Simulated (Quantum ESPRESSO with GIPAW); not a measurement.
# 27Al and 17O NMR of Al2O3 (Corundum), calculated

Aim: the magnetic shielding of every site in Al2O3 (Corundum).

**The experiment.** The 27Al shift is 16 ppm against aqueous Al3+, in “NMR spectroscopy of electroceramics – Applications to lead-free perovskite oxides” (Groszewicz, Open Ceramics 5, 100083, 2021), quoting earlier work.

Calculated with Quantum ESPRESSO with GIPAW 8.0dev (patched build); DFT, PBEsol, plane-wave PAW (pslibrary 1.0.0 recipes), scalar-relativistic, GIPAW; a patched development version of the program.

## 1. Set-up

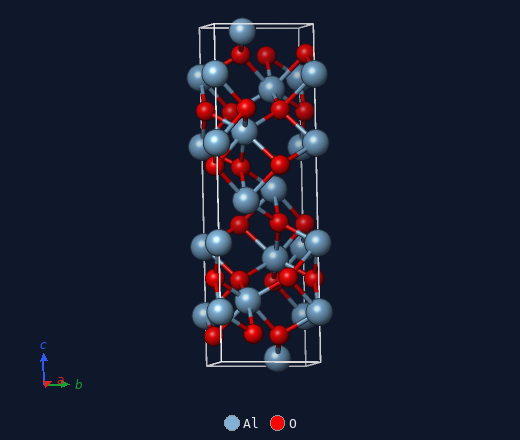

The cell as given, slightly off an axis (aluminium light blue, oxygen red). This picture shows the conventional cell, with its axes. Some periodic images of atoms are drawn too.

The cell is an entry of the Crystallography Open Database.

This structure had its atoms relaxed beforehand (DFT, PBEsol, plane-wave PAW (pslibrary 1.0.0 recipes), Quantum ESPRESSO with GIPAW), starting from the database entry, since shieldings follow bond lengths closely.

## 2. Ground state

GIPAW is a response on top of the ground state, so the wavefunctions come first. Their errors pass straight into the induced current, hence the tight threshold. No empty states are asked for: the response is solved without them. The mesh has a spacing of 0.32 Å⁻¹ at most. The PAW files were made with ld1.x from the pslibrary 1.0.0 recipes, with GIPAW reconstruction switched on.

The input, scf.in:

```
&control
  calculation = 'scf'
  prefix = 'x'
  outdir = './tmp/'
  pseudo_dir = './'
/
&system
  ibrav = 0
  nat = 10
  ntyp = 2
  ecutwfc = 55
  ecutrho = 330
  nbnd = 24
/
&electrons
  conv_thr = 1.0d-10
  mixing_beta = 0.7
  electron_maxstep = 100
/
ATOMIC_SPECIES
  Al 26.982 Al.pbesol-n-kjpaw_psl.1.0.0-gipaw.UPF
  O 15.999 O.pbesol-n-kjpaw_psl.1.0.0-gipaw.UPF
CELL_PARAMETERS angstrom
  2.38025000 1.37423798 4.33186667
  -2.38025000 1.37423798 4.33186667
  0.00000000 -2.74847596 4.33186667
ATOMIC_POSITIONS crystal
  Al 0.85196610 0.85196610 0.85196610
  Al 0.64803390 0.64803390 0.64803390
  Al 0.14803390 0.14803390 0.14803390
  Al 0.35196610 0.35196610 0.35196610
  O 0.05591376 0.75000000 0.44408624
  O 0.75000000 0.44408624 0.05591376
  O 0.44408624 0.05591376 0.75000000
  O 0.94408625 0.25000000 0.55591375
  O 0.25000000 0.55591375 0.94408625
  O 0.55591375 0.94408625 0.25000000
K_POINTS automatic
  5 5 5 0 0 0
```

On the command line:

```sh
$ mpirun -np 4 pw.x -nk 4 -in scf.in > scf.out
```

Output:

```text
using ibrav=0 with symmetry is DISCOURAGED, use correct ibrav instead

     bravais-lattice index     =            0
     lattice parameter (alat)  =       9.6947  a.u.
     unit-cell volume          =     573.7299 (a.u.)^3
     number of atoms/cell      =           10
     number of atomic types    =            2
     number of electrons       =        48.00
     number of Kohn-Sham states=           24
     kinetic-energy cutoff     =      55.0000  Ry
     charge density cutoff     =     330.0000  Ry
     scf convergence threshold =      1.0E-10
     mixing beta               =       0.7000
     number of iterations used =            8  plain     mixing
     Exchange-correlation= SLA-PW-PSX-PSC
                           (   1   4  10   8   0   0   0)
[...]
Al                3.00    26.98200     Al( 1.00)
     O                 6.00    15.99900     O ( 1.00)

     12 Sym. Ops., with inversion, found ( 6 have fractional translation)
[...]
number of k points=    19
[...]
Dense  grid:    57929 G-vectors     FFT dimensions: (  60,  60,  60)

     Smooth grid:    31635 G-vectors     FFT dimensions: (  48,  48,  48)

     Check: negative core charge=   -0.000001

     Initial potential from superposition of free atoms

     starting charge      47.9912, renormalised to      48.0000
     Starting wfcs are   40 randomized atomic wfcs

     Self-consistent Calculation

     iteration #  1     ecut=    55.00 Ry     beta= 0.70
     Davidson diagonalization with overlap
     ethr =  1.00E-02,  avg # of iterations =  1.1

     total energy              =    -400.88012214 Ry
     estimated scf accuracy    <       2.36116399 Ry

     iteration #  2     ecut=    55.00 Ry     beta= 0.70
     Davidson diagonalization with overlap
     ethr =  4.92E-03,  avg # of iterations =  4.0

     total energy              =    -402.35016616 Ry
     estimated scf accuracy    <       0.50461964 Ry

     iteration #  3     ecut=    55.00 Ry     beta= 0.70
     Davidson diagonalization with overlap
     ethr =  1.05E-03,  avg # of iterations =  3.6

     total energy              =    -402.29952973 Ry
     estimated scf accuracy    <       0.25326041 Ry

[...]
total energy              =    -402.43383287 Ry
[...]
iteration # 22     ecut=    55.00 Ry     beta= 0.70
     Davidson diagonalization with overlap
     ethr =  4.22E-12,  avg # of iterations =  1.2

     total energy              =    -402.43383287 Ry
     estimated scf accuracy    <          1.9E-09 Ry

     iteration # 23     ecut=    55.00 Ry     beta= 0.70
     Davidson diagonalization with overlap
     ethr =  3.88E-12,  avg # of iterations =  4.1

     End of self-consistent calculation
     [one-electron energies left out]

!    total energy              =    -402.43383287 Ry
     total all-electron energy =     -2840.318531 Ry
     estimated scf accuracy    <          8.4E-11 Ry

     The total energy is the sum of the following terms:
     one-electron contribution =     -34.04182545 Ry
     hartree contribution      =      53.60051490 Ry
     xc contribution           =     -56.04478276 Ry
     ewald contribution        =    -176.16639022 Ry
     one-center paw contrib.   =    -189.78134934 Ry

     convergence has been achieved in  23 iterations
[...]
JOB DONE.
```

Wall time 59 s (4 MPI ranks of Arm Neoverse V2, shared host); peak memory 0.63 GiB; 3.9 min of CPU time.

It converged in 23 cycles to an estimated accuracy of 8e-11 Ry, on 19 irreducible k-points.

## 3. GIPAW: job nmr

A uniform field breaks periodicity, so gipaw.x applies it as a wave of small q and takes the limit. It solves for the first-order states, builds the induced current and gets the field at each nucleus by Biot–Savart; the PAW spheres add what the smooth waves miss near the nuclei. pawproj makes the reconstruction use the PAW data sets' own projectors.

The input, nmr.in:

```
&inputgipaw
  job = 'nmr'
  prefix = 'x'
  tmp_dir = './tmp/'
  restart_mode = 'from_scratch'
  verbosity = 'low'
  q_gipaw = 0.01
  spline_ps = .true.
  conv_threshold = 1.0d-11
  use_nmr_macroscopic_shape = .false.
  pawproj(1) = .true.
  pawproj(2) = .true.
/
```

On the command line:

```sh
$ mpirun -np 4 gipaw.x -in nmr.in > nmr.out
```

Output:

```text
[banner, memory and clock lines left out]
[a note of our patched build left out]

     Parallelizing q-star over 1 images

     IMPORTANT: XC functional enforced from input :
     Exchange-correlation= PBESOL
                           (   1   4  10   8   0   0   0)
     Any further DFT definition will be discarded
     Please, verify this is what you really want

     Check: negative core charge=   -0.000001
[...]
WARNING: some symmetry operations do not permute x, y and z, so the susceptibility and the shape term are
     wrong: all shieldings move alike (in wurtzite BN nosym gave 13 and 6 ppm more at 3 and 6 points an axis).
     Run pw.x with nosym, and raise the mesh until the susceptibility stays

     alpha_pv=     38.4145 eV

     spline_ps is .false., expect some extrapolation errors

     q-space interpolation up to    66.00 Rydberg

     GIPAW job: nmr
     NMR macroscopic correction: no
[...]
Computing the magnetic susceptibility     isolve=0    ethr=  0.1000E-10
     Starting from scratch
     k-point #    1 of    19      pool #  1    cpu time:       0.9
[...]
End of magnetic susceptibility calculation

     f-sum rule (1st term):
           -45.0718         -0.0000         -0.0000
             0.0000        -45.0718         -0.0000
             0.0000          0.0000        -45.0666

     f-sum rule (2nd term):
            -0.9932         -0.0000          0.0000
             0.0000         -0.9932          0.0000
             0.0000         -0.0000         -0.9982

     f-sum rule (should be   -46.0620):
           -46.0650         -0.0000         -0.0000
             0.0000        -46.0650         -0.0000
             0.0000          0.0000        -46.0648

[... susceptibilities left out ...]
     Contributions to the NMR chemical shifts: -------------------------------

     Macroscopic shape contribution in ppm:                    0.00
             0.0000          0.0000          0.0000
             0.0000          0.0000          0.0000
             0.0000          0.0000          0.0000

     Core contribution in ppm:

     Atom  1  Al  pos: (  0.000000  0.000000  2.158154)  core sigma:         765.91
     Atom  2  Al  pos: ( -0.000000 -0.000000  1.641564)  core sigma:         765.91
     Atom  3  Al  pos: (  0.000000  0.000000  0.374991)  core sigma:         765.91
     Atom  4  Al  pos: (  0.000000 -0.000000  0.891581)  core sigma:         765.91
     Atom  5  O   pos: ( -0.322033 -0.022035  1.055477)  core sigma:         270.50
     Atom  6  O   pos: (  0.141934  0.289906  1.055477)  core sigma:         270.50
     Atom  7  O   pos: (  0.180099 -0.267871  1.055477)  core sigma:         270.50
     Atom  8  O   pos: (  0.322033  0.022035  1.477668)  core sigma:         270.50
     Atom  9  O   pos: ( -0.141934 -0.289906  1.477668)  core sigma:         270.50
     Atom 10  O   pos: ( -0.180099  0.267871  1.477668)  core sigma:         270.50

     Bare contribution in ppm:

     Atom  1  Al  pos: (  0.000000  0.000000  2.158154)  bare sigma:         -20.50
[...]
Atom  2  Al  pos: ( -0.000000 -0.000000  1.641564)  bare sigma:         -20.50
[...]
Atom  3  Al  pos: (  0.000000  0.000000  0.374991)  bare sigma:         -20.50
[...]
Atom  4  Al  pos: (  0.000000 -0.000000  0.891581)  bare sigma:         -20.50
[...]
Atom  5  O   pos: ( -0.322033 -0.022035  1.055477)  bare sigma:          43.28
[...]
Atom  6  O   pos: (  0.141934  0.289906  1.055477)  bare sigma:          43.28
[...]
Atom  7  O   pos: (  0.180099 -0.267871  1.055477)  bare sigma:          43.28
[...]
Atom  8  O   pos: (  0.322033  0.022035  1.477668)  bare sigma:          43.28
[...]
Atom  9  O   pos: ( -0.141934 -0.289906  1.477668)  bare sigma:          43.28
[...]
Atom 10  O   pos: ( -0.180099  0.267871  1.477668)  bare sigma:          43.28
[...]
Diamagnetic contribution in ppm:

     Atom  1  Al  pos: (  0.000000  0.000000  2.158154)  dia sigma:           2.22
[...]
Atom  2  Al  pos: ( -0.000000 -0.000000  1.641564)  dia sigma:           2.22
[...]
Atom  3  Al  pos: (  0.000000  0.000000  0.374991)  dia sigma:           2.22
[...]
Atom  4  Al  pos: (  0.000000 -0.000000  0.891581)  dia sigma:           2.22
[...]
Atom  5  O   pos: ( -0.322033 -0.022035  1.055477)  dia sigma:          18.19
[...]
Atom  6  O   pos: (  0.141934  0.289906  1.055477)  dia sigma:          18.19
[...]
Atom  7  O   pos: (  0.180099 -0.267871  1.055477)  dia sigma:          18.19
[...]
Atom  8  O   pos: (  0.322033  0.022035  1.477668)  dia sigma:          18.19
[...]
Atom  9  O   pos: ( -0.141934 -0.289906  1.477668)  dia sigma:          18.19
[...]
Atom 10  O   pos: ( -0.180099  0.267871  1.477668)  dia sigma:          18.19
[...]
Paramagnetic contribution in ppm:

     Atom  1  Al  pos: (  0.000000  0.000000  2.158154)  para sigma:        -216.48
[...]
Atom  2  Al  pos: ( -0.000000 -0.000000  1.641564)  para sigma:        -216.48
[...]
Atom  3  Al  pos: (  0.000000  0.000000  0.374991)  para sigma:        -216.48
[...]
Atom  4  Al  pos: (  0.000000 -0.000000  0.891581)  para sigma:        -216.48
[...]
Atom  5  O   pos: ( -0.322033 -0.022035  1.055477)  para sigma:          33.81
[...]
Atom  6  O   pos: (  0.141934  0.289906  1.055477)  para sigma:          33.81
[...]
Atom  7  O   pos: (  0.180099 -0.267871  1.055477)  para sigma:          33.81
[...]
Atom  8  O   pos: (  0.322033  0.022035  1.477668)  para sigma:          33.81
[...]
Atom  9  O   pos: ( -0.141934 -0.289906  1.477668)  para sigma:          33.81
[...]
Atom 10  O   pos: ( -0.180099  0.267871  1.477668)  para sigma:          33.81
[...]
Paramagnetic US occ-occ contribution in ppm:

     Atom  1  Al  pos: (  0.000000  0.000000  2.158154)  para_oo sigma:          -0.87
[...]
Atom  2  Al  pos: ( -0.000000 -0.000000  1.641564)  para_oo sigma:          -0.87
[...]
Atom  3  Al  pos: (  0.000000  0.000000  0.374991)  para_oo sigma:          -0.87
[...]
Atom  4  Al  pos: (  0.000000 -0.000000  0.891581)  para_oo sigma:          -0.87
[...]
Atom  5  O   pos: ( -0.322033 -0.022035  1.055477)  para_oo sigma:          -0.74
[...]
Atom  6  O   pos: (  0.141934  0.289906  1.055477)  para_oo sigma:          -0.74
[...]
Atom  7  O   pos: (  0.180099 -0.267871  1.055477)  para_oo sigma:          -0.74
[...]
Atom  8  O   pos: (  0.322033  0.022035  1.477668)  para_oo sigma:          -0.74
[...]
Atom  9  O   pos: ( -0.141934 -0.289906  1.477668)  para_oo sigma:          -0.74
[...]
Atom 10  O   pos: ( -0.180099  0.267871  1.477668)  para_oo sigma:          -0.74
[...]
Paramagnetic US L_R Q_R contribution in ppm:

     Atom  1  Al  pos: (  0.000000  0.000000  2.158154)  para_lq sigma:           0.08
[...]
Atom  2  Al  pos: ( -0.000000 -0.000000  1.641564)  para_lq sigma:           0.08
[...]
Atom  3  Al  pos: (  0.000000  0.000000  0.374991)  para_lq sigma:           0.08
[...]
Atom  4  Al  pos: (  0.000000 -0.000000  0.891581)  para_lq sigma:           0.08
[...]
Atom  5  O   pos: ( -0.322033 -0.022035  1.055477)  para_lq sigma:        -203.45
[...]
Atom  6  O   pos: (  0.141934  0.289906  1.055477)  para_lq sigma:        -203.45
[...]
Atom  7  O   pos: (  0.180099 -0.267871  1.055477)  para_lq sigma:        -203.45
[...]
Atom  8  O   pos: (  0.322033  0.022035  1.477668)  para_lq sigma:        -203.45
[...]
Atom  9  O   pos: ( -0.141934 -0.289906  1.477668)  para_lq sigma:        -203.45
[...]
Atom 10  O   pos: ( -0.180099  0.267871  1.477668)  para_lq sigma:        -203.45
[...]
Total NMR chemical shifts in ppm: ---------------------------------------
     (adopting the Simpson convention for anisotropy and asymmetry)-----------

     Atom  1  Al  pos: (  0.000000  0.000000  2.158154)  Total sigma:         530.36
           534.2757          2.0974          0.0000
            -2.0974        534.2757         -0.0000
             0.0000         -0.0000        522.5234

     Al      1    anisotropy:    -11.75    eta:    0.0000
[...]
Atom  2  Al  pos: ( -0.000000 -0.000000  1.641564)  Total sigma:         530.36
[... its tensor is left out ...]
     Atom  3  Al  pos: (  0.000000  0.000000  0.374991)  Total sigma:         530.36
[... its tensor is left out ...]
     Atom  4  Al  pos: (  0.000000 -0.000000  0.891581)  Total sigma:         530.36
[... its tensor is left out ...]
     Atom  5  O   pos: ( -0.322033 -0.022035  1.055477)  Total sigma:         161.59
           160.1336          2.4297         -1.7099
             2.4297        162.9391          0.9872
            -0.7733          0.4465        161.6966

     O       5    anisotropy:     -5.16    eta:    0.6007
[...]
Atom  6  O   pos: (  0.141934  0.289906  1.055477)  Total sigma:         161.59
[... its tensor is left out ...]
     Atom  7  O   pos: (  0.180099 -0.267871  1.055477)  Total sigma:         161.59
[... its tensor is left out ...]
     Atom  8  O   pos: (  0.322033  0.022035  1.477668)  Total sigma:         161.59
[... its tensor is left out ...]
     Atom  9  O   pos: ( -0.141934 -0.289906  1.477668)  Total sigma:         161.59
[... its tensor is left out ...]
     Atom 10  O   pos: ( -0.180099  0.267871  1.477668)  Total sigma:         161.59
[... its tensor is left out ...]
```

Elapsed: 5.3 min, on 4 MPI ranks; peak memory 0.36 GiB; 21 min of CPU time.

The f-sum rule is met to 0.0030 of 46.1 (0.007 %). Converged shieldings require that this miss be small, but a small miss does not prove them. gipaw.x warns that with these symmetry operations the susceptibility and the shape term are unreliable; the other terms are not touched.

From the symmetric part of each tensor, with principal values σ11 ≤ σ22 ≤ σ33: σ_iso is their mean, the span is σ33 − σ11 and the skew 3(σ_iso − σ22)/span. (gipaw.x prints an anisotropy in another convention.)

| site | atom no. | atoms in cell | σ_iso (ppm) | span (ppm) | skew |
| --- | --- | --- | --- | --- | --- |
| Al | 1 | 4 | 530.4 | 11.8 | -1.00 |
| O | 5 | 6 | 161.6 | 6.2 | -0.33 |

The macroscopic shape term is switched off. For a spherical sample the valence susceptibility of this run would add about 10 ppm to every site, a rough estimate, since the susceptibility converges slowly and lacks part of the PAW terms, above all in hexagonal and trigonal cells. Differences within the crystal don't depend on it, but shieldings of different compounds can't be compared to better than a few ppm without it.

An axis of order three or more runs through Al, so two principal values coincide and the skew is ±1. In this run the largest span is that of Al (site symmetry 3), with principal values 522.5, 534.3 and 534.3 ppm.

How the isotropic values are made up (ppm). The core part is that of the free atom's core; bare is the current of the smooth valence states; the last two are what the PAW spheres add to the diamagnetic and the paramagnetic current:

| site | core | bare | reconstruction, dia | reconstruction, para |
| --- | --- | --- | --- | --- |
| Al | 765.9 | -20.5 | 2.2 | -217.3 |
| O | 270.5 | 43.3 | 18.2 | -170.4 |

27Al and 17O also have a quadrupolar coupling here. It is not given: on PAW files the efg job of this gipaw.x leaves out the augmentation charge of neighbouring atoms and can miss by tens of per cent.

## 4. Sites, surroundings and shifts

Covalently bonded atoms count as neighbours within 1.18 times the sum of their radii. Otherwise a cation's neighbours lie within 1.2 times its shortest bond (1.3 for large cations, each anion's radius taken off where they differ), and an anion's are the cations that count it.

| site | atom no. | atoms in cell | surroundings | bonds (Å) | σ_iso (ppm) |
| --- | --- | --- | --- | --- | --- |
| Al | 1 | 4 | AlO6 | 1.86 to 1.97 | 530.4 |
| O | 5 | 6 | bound to Al4 | 1.86 to 1.97 | 161.6 |

## 5. Against experiment

Without a fitted line the measured shift still tests the calculation: for an exact theory σ + δ is one number for all compounds of a nucleus, up to the shape term, which is left out of σ and differs by some ppm between compounds.

| nucleus, site | σ_iso (ppm) | measured δ (ppm) | σ + δ (ppm) | σ + δ of other compounds, same level |
| --- | --- | --- | --- | --- |
| 27Al, Al | 530.4 | 16 | 546.4 | AlPO4 552.3 |

## 6. Summary of results

| Property | Result |
| --- | --- |
| 27Al shielding without shape term | 530.4 ppm |
| 17O shielding without shape term | 161.6 ppm |

**Reading.** 27Al has one site (AlO6), with isotropic shielding 530.4 ppm (shape term left out). A shift needs a reference, δ = σ_ref − σ, fixed on measured compounds; for 27Al of this kind at this level too few were at hand, or they scattered too widely about a line, so none is given. For 27Al, σ + δ is 546.4 ppm here and 552.3 ppm in AlPO4: with that reference and slope one the shift would be off by +6.0 ppm. No sound run at another cutoff or mesh is at hand, so convergence rests on the f-sum rule and on experience with these files. This build of gipaw.x prints that it is not audited and that its numbers are no references by themselves. It also reports spline_ps as false although the input sets it; why was not traced. pw.x warned of eigenvalues not converged in some cycles of 3 ground-state runs, which then met the threshold.

[Banner, clock, file and message-heading lines were taken out of the pw.x and gipaw.x logs.]

[Logs are printed without paths, hosts, clocks, repeated set-up lines and the standing remarks that a program may print on its own settings, such as how far it seeks lower states.]

[Hosts, paths, dates, database ids (printed as entryN), source tags and the programs' standing remarks are cut or masked in the printed files.]

[Where no reference line passes its bar on scatter, no shift is given, so a measured shift of this compound may stand uncompared.]
